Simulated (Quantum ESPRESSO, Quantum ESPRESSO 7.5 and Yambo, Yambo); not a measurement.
# A GW chain in Yambo: BeTe (F-43m)

Wanted: ground state, empty states, screening and self-energy for BeTe (F-43m).

Method: PBE and many-body steps on it, plane waves, in Quantum ESPRESSO 7.5 and Yambo 5.3.0.

**What was measured.**

- Gap 2.7 eV: absolute (indirect, Gamma to X) gap; bulk crystal (quoted from earlier experiment) (quoted in “The band structure of BeTe - a combined experimental and theoretical study”, 1997, arxiv:cond-mat/9712266).

- Gap 2.8 eV: absolute (indirect, Gamma to X) gap, second literature value; film (quoted from earlier experiment) (quoted in “The band structure of BeTe - a combined experimental and theoretical study”, 1997, arxiv:cond-mat/9712266).

## Step 1: The starting structure

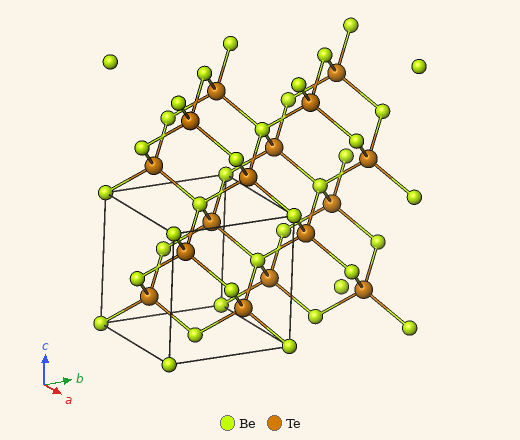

Start, viewed slightly off an axis; beryllium green, tellurium orange. 1×2×2 cells are drawn. This picture shows the conventional cell, with its axes. Bonds to atoms that aren't drawn are left out. Some periodic images of atoms are drawn too.

Structure file:

```cif
data_structure
_symmetry_space_group_name_H-M 'F-43m'
_symmetry_Int_Tables_number 216
_cell_length_a 5.6629
_cell_length_b 5.6629
_cell_length_c 5.6629
_cell_angle_alpha 90.000
_cell_angle_beta 90.000
_cell_angle_gamma 90.000
_cell_volume 181.60
loop_
_atom_site_label
_atom_site_type_symbol
_atom_site_symmetry_multiplicity
_atom_site_Wyckoff_symbol
_atom_site_fract_x
_atom_site_fract_y
_atom_site_fract_z
_atom_site_occupancy
Be1 Be 4 a 0.00000 0.00000 0.00000 1
Te1 Te 4 c 0.25000 0.25000 0.25000 1
```

The cell and positions are those that the Materials Project relaxed with its own functionals (PBE, PBE+U or r2SCAN), kept fixed.

## Step 2: Ground state

This step: Quantum ESPRESSO 7.5; DFT, PBE with spin-orbit coupling, plane waves, norm-conserving pseudopotentials.

The ground-state density comes first.

Input file pw.in:

```
&control
  calculation = 'scf'
  prefix = 'x'
  outdir = 'o'
  pseudo_dir = 'pseudo'
/
&system
  ibrav = 0
  nat = 2
  ntyp = 2
  ecutwfc = 88.0
  nbnd = 38
  force_symmorphic = .true.
  noncolin = .true.
  lspinorb = .true.
/
&electrons
  conv_thr = 1e-10
  electron_maxstep = 80
  mixing_beta = 0.5
/
ATOMIC_SPECIES
  Be 9.012 Be.upf
  Te 127.6 Te.upf
CELL_PARAMETERS angstrom
  -0.0000000000 2.8314587876 2.8314587876
  2.8314587876 0.0000000000 2.8314587876
  2.8314587876 2.8314587876 0.0000000000
ATOMIC_POSITIONS crystal
  Be 0.0000000000 0.0000000000 0.0000000000
  Te 0.7500000000 0.7500000000 0.7500000000
K_POINTS automatic
  6 6 6 0 0 0
```

The run is started by

```sh
> OMP_NUM_THREADS=1 mpirun -n 4 pw.x -nk 4 -in pw.in > pw.out
```

The log of the run:

```text
Program PWSCF v.7.5 starts

     This program is part of the open-source Quantum ESPRESSO suite
     for quantum simulation of materials; please cite
         "P. Giannozzi et al., J. Phys.:Condens. Matter 21 395502 (2009);
         "P. Giannozzi et al., J. Phys.:Condens. Matter 29 465901 (2017);
         "P. Giannozzi et al., J. Chem. Phys. 152 154105 (2020);
     in publications or presentations arising from this work. More details at
     Message from routine setup:
     using ibrav=0 with symmetry is DISCOURAGED, use correct ibrav instead

     G-vector sticks info

     bravais-lattice index     =            0
     lattice parameter (alat)  =       7.5670  a.u.
     unit-cell volume          =     306.3778 (a.u.)^3
     number of atoms/cell      =            2
     number of atomic types    =            2
     number of electrons       =        28.00
     number of Kohn-Sham states=           38
     kinetic-energy cutoff     =      88.0000  Ry
     charge density cutoff     =     352.0000  Ry
     scf convergence threshold =      1.0E-10
     mixing beta               =       0.5000
     number of iterations used =            8  plain     mixing
     Exchange-correlation= PBE
                           (   1   4   3   4   0   0   0)
     Non magnetic calculation with spin-orbit

     celldm(1)=   7.567007  celldm(2)=   0.000000  celldm(3)=   0.000000
     celldm(4)=   0.000000  celldm(5)=   0.000000  celldm(6)=   0.000000

     crystal axes: (cart. coord. in units of alat)
               a(1) = (  -0.000000   0.707107   0.707107 )
               a(2) = (   0.707107   0.000000   0.707107 )
               a(3) = (   0.707107   0.707107   0.000000 )

     reciprocal axes: (cart. coord. in units 2 pi/alat)
               b(1) = ( -0.707107  0.707107  0.707107 )
               b(2) = (  0.707107 -0.707107  0.707107 )
               b(3) = (  0.707107  0.707107 -0.707107 )
     Pseudo is Norm-conserving, Zval =  4.0
     Generated using ONCVPSP code by D. R. Hamann
     Using radial grid of 1358 points,  6 beta functions with:
     Pseudo is Norm-conserving + core correction, Zval = 24.0
     Generated using ONCVPSP code by D. R. Hamann
     Using radial grid of 1324 points, 10 beta functions with:
     Be                4.00     9.01200     Be( 1.00)
     Te               24.00   127.60000     Te( 1.00)

     24 Sym. Ops. (no inversion) found

   Cartesian axes

     site n.     atom                  positions (alat units)
         1        Be     tau(   1) = (   0.0000000   0.0000000   0.0000000  )
         2        Te     tau(   2) = (   1.0606602   1.0606602   1.0606602  )

     number of k points=    16
                       cart. coord. in units 2pi/alat
        k(    1) = (   0.0000000   0.0000000   0.0000000), wk =   0.0046296
        k(    2) = (   0.1178511   0.1178511  -0.1178511), wk =   0.0370370
        k(    3) = (   0.2357023   0.2357023  -0.2357023), wk =   0.0370370
        k(    4) = (  -0.3535534  -0.3535534   0.3535534), wk =   0.0185185
        k(    5) = (   0.2357023   0.0000000  -0.0000000), wk =   0.0277778
        k(    6) = (   0.3535534   0.1178511  -0.1178511), wk =   0.1111111
        k(    7) = (  -0.2357023  -0.4714045   0.4714045), wk =   0.1111111
        k(    8) = (  -0.1178511  -0.3535534   0.3535534), wk =   0.1111111
        k(    9) = (   0.0000000  -0.2357023   0.2357023), wk =   0.0555556
        k(   10) = (   0.4714045   0.0000000  -0.0000000), wk =   0.0277778
     [... 4 further rows ...]
        k(   15) = (  -0.1178511  -0.3535534   0.5892557), wk =   0.1111111
        k(   16) = (  -0.7071068   0.2357023   0.0000000), wk =   0.0555556

     Dense  grid:    34327 G-vectors     FFT dimensions: (  45,  45,  45)

     Initial potential from superposition of free atoms

     starting charge      27.9996, renormalised to      28.0000
     Starting wfcs are   30 randomized atomic wfcs +    8 random wfcs

     per-process dynamical memory:    64.8 Mb

     Self-consistent Calculation

     iteration #  1     ecut=    88.00 Ry     beta= 0.50

     Threshold (ethr) on eigenvalues was too large:
     Diagonalizing with lowered threshold

     total energy              =    -590.18404274 Ry
     estimated scf accuracy    <       0.03200430 Ry

     iteration #  2     ecut=    88.00 Ry     beta= 0.50

     total energy              =    -590.18563631 Ry
     estimated scf accuracy    <       0.00412619 Ry

     iteration #  3     ecut=    88.00 Ry     beta= 0.50

     total energy              =    -590.18585222 Ry
     estimated scf accuracy    <       0.00027045 Ry

     iteration #  4     ecut=    88.00 Ry     beta= 0.50

     total energy              =    -590.18587112 Ry
     estimated scf accuracy    <       0.00001261 Ry

     iteration #  5     ecut=    88.00 Ry     beta= 0.50

     total energy              =    -590.18587242 Ry
     estimated scf accuracy    <       0.00000038 Ry

     iteration #  6     ecut=    88.00 Ry     beta= 0.50

     total energy              =    -590.18587250 Ry
     estimated scf accuracy    <       0.00000002 Ry

     iteration #  7     ecut=    88.00 Ry     beta= 0.50

     total energy              =    -590.18587250 Ry
     estimated scf accuracy    <          3.6E-09 Ry

     iteration #  8     ecut=    88.00 Ry     beta= 0.50

     total energy              =    -590.18587250 Ry
     estimated scf accuracy    <          1.3E-10 Ry

     iteration #  9     ecut=    88.00 Ry     beta= 0.50

     End of self-consistent calculation

          k = 0.0000 0.0000 0.0000 (  4279 PWs)   bands (ev):

  -150.2883-150.2883-107.1048-107.1048 -97.3968 -97.3968 -97.3968 -97.3968
   -91.9319 -91.9319 -28.5735 -28.5735 -28.5735 -28.5735 -27.1159 -27.1159
   -27.1081 -27.1081 -27.1081 -27.1081  -3.7320  -3.7320   7.8024   7.8024
     8.7377   8.7377   8.7377   8.7377  12.0573  12.0573  12.1192  12.1192
    12.1192  12.1192  12.1704  12.1704  16.8287  16.8287

          k = 0.1179 0.1179-0.1179 (  4285 PWs)   bands (ev):

  -150.2883-150.2883-107.1048-107.1048 -97.3968 -97.3968 -97.3968 -97.3968
   -91.9319 -91.9319 -28.5735 -28.5733 -28.5728 -28.5728 -27.1151 -27.1151
   -27.1082 -27.1082 -27.1076 -27.1074  -3.4798  -3.4798   6.3932   6.3932
     7.8515   7.8515   8.3445   8.3458  11.9048  11.9048  12.5783  12.5783
    12.6680  12.6804  14.1733  14.1733  17.4462  17.4463

          k = 0.2357 0.2357-0.2357 (  4272 PWs)   bands (ev):

  -150.2883-150.2883-107.1048-107.1048 -97.3968 -97.3968 -97.3968 -97.3968
   -91.9319 -91.9319 -28.5732 -28.5730 -28.5715 -28.5715 -27.1136 -27.1136
   -27.1083 -27.1083 -27.1060 -27.1058  -2.8516  -2.8516   4.0447   4.0447
     7.2894   7.2894   7.7961   7.7975  11.6162  11.6162  13.0437  13.0437
    13.1264  13.1380  16.2386  16.2386  17.7883  17.7884

          k =-0.3536-0.3536 0.3536 (  4314 PWs)   bands (ev):

     [... further k-points ...]

     highest occupied, lowest unoccupied level (ev):     8.7377   10.4720

!    total energy              =    -590.18587250 Ry
     estimated scf accuracy    <          1.1E-11 Ry

     The total energy is the sum of the following terms:
     one-electron contribution =    -453.71087931 Ry
     hartree contribution      =     210.13987452 Ry
     xc contribution           =     -78.59200202 Ry
     ewald contribution        =    -268.02286570 Ry

     convergence has been achieved in   9 iterations

     XML data file, charge density, pseudopotentials, collected wavefunctions

=------------------------------------------------------------------------------=
   JOB DONE.
=------------------------------------------------------------------------------=
```

It took 20 s on 4 MPI ranks of Arm Neoverse V2, shared host; peak memory 0.52 GiB.

Numbers from this step:

```yaml
total_energy: -8029.8879 eV
gap: 1.734 eV
k_of_the_valence_top: 0, 0, 0
k_of_the_conduction_bottom: 0, -0.5, -0.5
least_direct_gap: 3.320 eV
```

The gap is indirect, with the least direct gap 1.59 eV higher.

## Step 3: Bands along the symmetry lines

The cheap functional maps the bands first; the places of the edges decide which points the dearer methods must see.

Input file pw.in:

```
&control
  calculation = 'bands'
  prefix = 'x'
  outdir = 'o'
  pseudo_dir = 'pseudo'
/
&system
  ibrav = 0
  nat = 2
  ntyp = 2
  ecutwfc = 88.0
  nbnd = 40
  force_symmorphic = .true.
  noncolin = .true.
  lspinorb = .true.
/
&electrons
  conv_thr = 1e-9
  electron_maxstep = 80
  diago_full_acc = .true.
  diago_thr_init = 5e-6
/
ATOMIC_SPECIES
  Be 9.012 Be.upf
  Te 127.6 Te.upf
CELL_PARAMETERS angstrom
  -0.0000000000 2.8314587876 2.8314587876
  2.8314587876 0.0000000000 2.8314587876
  2.8314587876 2.8314587876 0.0000000000
ATOMIC_POSITIONS crystal
  Be 0.0000000000 0.0000000000 0.0000000000
  Te 0.7500000000 0.7500000000 0.7500000000
K_POINTS crystal
  50
  0.00000000 0.00000000 0.00000000 1
  -0.06250000 -0.06250000 0.00000000 1
  -0.12500000 -0.12500000 0.00000000 1
  -0.18750000 -0.18750000 0.00000000 1
  -0.25000000 -0.25000000 0.00000000 1
  -0.31250000 -0.31250000 0.00000000 1
  -0.37500000 -0.37500000 0.00000000 1
  -0.43750000 -0.43750000 0.00000000 1
  -0.50000000 -0.50000000 0.00000000 1
  -0.48437500 -0.48437500 0.03125000 1
  -0.46875000 -0.46875000 0.06250000 1
  -0.45312500 -0.45312500 0.09375000 1
  -0.43750000 -0.43750000 0.12500000 1
  -0.42187500 -0.42187500 0.15625000 1
  -0.40625000 -0.40625000 0.18750000 1
  -0.39062500 -0.39062500 0.21875000 1
  -0.37500000 -0.37500000 0.25000000 1
  -0.37500000 0.00000000 0.37500000 1
  -0.32812500 0.00000000 0.32812500 1
  -0.28125000 0.00000000 0.28125000 1
  -0.23437500 0.00000000 0.23437500 1
  -0.18750000 0.00000000 0.18750000 1
  -0.14062500 0.00000000 0.14062500 1
  -0.09375000 0.00000000 0.09375000 1
  -0.04687500 0.00000000 0.04687500 1
  0.00000000 0.00000000 0.00000000 1
  0.00000000 0.00000000 0.06250000 1
  0.00000000 0.00000000 0.12500000 1
  0.00000000 0.00000000 0.18750000 1
  0.00000000 0.00000000 0.25000000 1
  0.00000000 0.00000000 0.31250000 1
  0.00000000 0.00000000 0.37500000 1
  0.00000000 0.00000000 0.43750000 1
  -0.00000000 -0.00000000 0.50000000 1
  -0.06250000 -0.03125000 0.46875000 1
  -0.12500000 -0.06250000 0.43750000 1
  -0.18750000 -0.09375000 0.40625000 1
  -0.25000000 -0.12500000 0.37500000 1
  -0.31250000 -0.15625000 0.34375000 1
  -0.37500000 -0.18750000 0.31250000 1
  -0.43750000 -0.21875000 0.28125000 1
  -0.50000000 -0.25000000 0.25000000 1
  -0.50000000 -0.28125000 0.21875000 1
  -0.50000000 -0.31250000 0.18750000 1
  -0.50000000 -0.34375000 0.15625000 1
  -0.50000000 -0.37500000 0.12500000 1
  -0.50000000 -0.40625000 0.09375000 1
  -0.50000000 -0.43750000 0.06250000 1
  -0.50000000 -0.46875000 0.03125000 1
  -0.50000000 -0.50000000 0.00000000 1
```

The log of the run:

```text
[banner, memory and clock lines left out]
Program PWSCF v.7.5 starts

     Atomic positions and unit cell read from directory:
     o/x.save/

     Message from routine setup:
     using ibrav=0 with symmetry is DISCOURAGED, use correct ibrav instead

     G-vector sticks info

     bravais-lattice index     =            0
     lattice parameter (alat)  =       7.5670  a.u.
     unit-cell volume          =     306.3778 (a.u.)^3
     number of atoms/cell      =            2
     number of atomic types    =            2
     number of electrons       =        28.00
     number of Kohn-Sham states=           40
     kinetic-energy cutoff     =      88.0000  Ry
     charge density cutoff     =     352.0000  Ry
     Exchange-correlation= PBE
                           (   1   4   3   4   0   0   0)
     Non magnetic calculation with spin-orbit

     celldm(1)=   7.567007  celldm(2)=   0.000000  celldm(3)=   0.000000
     celldm(4)=   0.000000  celldm(5)=   0.000000  celldm(6)=   0.000000

     crystal axes: (cart. coord. in units of alat)
               a(1) = (  -0.000000   0.707107   0.707107 )
               a(2) = (   0.707107   0.000000   0.707107 )
               a(3) = (   0.707107   0.707107   0.000000 )

     reciprocal axes: (cart. coord. in units 2 pi/alat)
               b(1) = ( -0.707107  0.707107  0.707107 )
               b(2) = (  0.707107 -0.707107  0.707107 )
               b(3) = (  0.707107  0.707107 -0.707107 )
     Pseudo is Norm-conserving, Zval =  4.0
     Generated using ONCVPSP code by D. R. Hamann
     Using radial grid of 1358 points,  6 beta functions with:
     Pseudo is Norm-conserving + core correction, Zval = 24.0
     Generated using ONCVPSP code by D. R. Hamann
     Using radial grid of 1324 points, 10 beta functions with:
     Be                4.00     9.01200     Be( 1.00)
     Te               24.00   127.60000     Te( 1.00)

     24 Sym. Ops. (no inversion) found

   Cartesian axes

     site n.     atom                  positions (alat units)
         1        Be     tau(   1) = (   0.0000000   0.0000000   0.0000000  )
         2        Te     tau(   2) = (   1.0606602   1.0606602   1.0606602  )

     number of k points=    50
                       cart. coord. in units 2pi/alat
        k(    1) = (   0.0000000   0.0000000   0.0000000), wk =   0.0200000
        k(    2) = (   0.0000000   0.0000000  -0.0883883), wk =   0.0200000
        k(    3) = (   0.0000000   0.0000000  -0.1767767), wk =   0.0200000
[...]
[... 38 further rows ...]
        k(   49) = (   0.0441942  -0.0000000  -0.7071068), wk =   0.0200000
        k(   50) = (   0.0000000   0.0000000  -0.7071068), wk =   0.0200000

     Dense  grid:    34327 G-vectors     FFT dimensions: (  45,  45,  45)

     The potential is recalculated from file :
     o/x.save/charge-density

     Starting wfcs are   30 randomized atomic wfcs +   10 random wfcs

     Band Structure Calculation

     End of band structure calculation

          k = 0.0000 0.0000 0.0000 (  4279 PWs)   bands (ev):

  -150.2883-150.2883-107.1048-107.1048 -97.3968 -97.3968 -97.3968 -97.3968
   -91.9320 -91.9320 -28.5735 -28.5735 -28.5735 -28.5735 -27.1159 -27.1159
   -27.1081 -27.1081 -27.1081 -27.1081  -3.7320  -3.7320   7.8024   7.8024
     8.7377   8.7377   8.7377   8.7377  12.0573  12.0573  12.1192  12.1192
[...]
k = 0.0000 0.0000-0.0884 (  4288 PWs)   bands (ev):

  -150.2883-150.2883-107.1048-107.1048 -97.3968 -97.3968 -97.3968 -97.3968
[...]
k = 0.0000 0.0000-0.1768 (  4280 PWs)   bands (ev):

  -150.2883-150.2883-107.1048-107.1048 -97.3968 -97.3968 -97.3968 -97.3968
[...]
k =-0.0000 0.0000-0.2652 (  4264 PWs)   bands (ev):

[...]
k = 0.0000 0.0000-0.3536 (  4256 PWs)   bands (ev):

[...]
k = 0.0000-0.0000-0.4419 (  4260 PWs)   bands (ev):

[...]
k =-0.0000 0.0000-0.5303 (  4276 PWs)   bands (ev):

[...]
k = 0.0000-0.0000-0.6187 (  4272 PWs)   bands (ev):

[...]
k = 0.5303-0.0000-0.5303 (  4272 PWs)   bands (ev):

[...]
k = 0.0000 0.0000 0.0000 (  4279 PWs)   bands (ev):

[...]
k = 0.1326 0.0000-0.7071 (  4260 PWs)   bands (ev):

[...]
k = 0.0884-0.0000-0.7071 (  4258 PWs)   bands (ev):

[...]
k = 0.0442-0.0000-0.7071 (  4258 PWs)   bands (ev):

  -150.2883-150.2883-107.1048-107.1048 -97.3969 -97.3969 -97.3969 -97.3969
[...]
k = 0.0000 0.0000-0.7071 (  4264 PWs)   bands (ev):

  -150.2883-150.2883-107.1048-107.1048 -97.3969 -97.3969 -97.3969 -97.3969
[...]
5.6685   5.6685   6.0634   6.0634  10.4720  10.4720  11.1547  11.1547
    17.9101  17.9101  18.2665  18.2665  19.9801  19.9801  21.2978  21.2978

     XML data file, pseudopotentials, collected wavefunctions
```

Run time: 16 s. Hardware: 4 MPI ranks; peak memory 0.36 GiB.

Numbers from this step:

- gap: 1.734 eV
- k of the valence top: 0, 0, 0
- k of the conduction bottom: -0.5, -0.5, 0
- least direct gap: 3.320 eV

The gap is 1.734 eV, as in the run before at this level.

Electronic bands along the path, in eV, zero at the top of the highest filled band:

```csv
point,band 25,band 26,band 27,band 28,band 29,band 30,band 31,band 32
Γ,0.00,0.00,0.00,0.00,3.32,3.32,3.38,3.38
X,-3.07,-3.07,-2.67,-2.67,1.73,1.73,2.42,2.42
U,-4.24,-3.94,-2.46,-2.44,2.44,2.47,4.93,5.04
jump to K,-4.24,-3.94,-2.46,-2.44,2.44,2.47,4.93,5.04
Γ,0.00,0.00,0.00,0.00,3.32,3.32,3.38,3.38
L,-1.66,-1.66,-1.15,-1.15,2.76,2.76,4.30,4.30
W,-4.18,-3.72,-3.40,-3.34,4.95,4.99,5.27,5.27
X,-3.07,-3.07,-2.67,-2.67,1.73,1.73,2.42,2.42
```

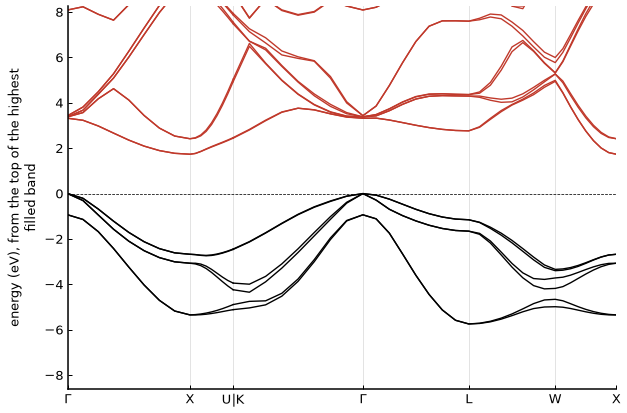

Electronic bands along the path; lines of filled and empty bands in two colours.

[end of part 1 of 3]

[Paths, hosts, dates, memory and timing lines, banners, echoed tables and standing remarks are left out of the program output.]

[Logs are printed without paths, hosts, clocks, repeated set-up lines and the standing remarks that a program may print on its own settings, such as how far it seeks lower states.]

[Runs of the session that timed out or met a known fault of the program may be left out.]

[Hosts, paths, dates, database ids (printed as entryN), source tags and the programs' standing remarks are cut or masked in the printed files.]
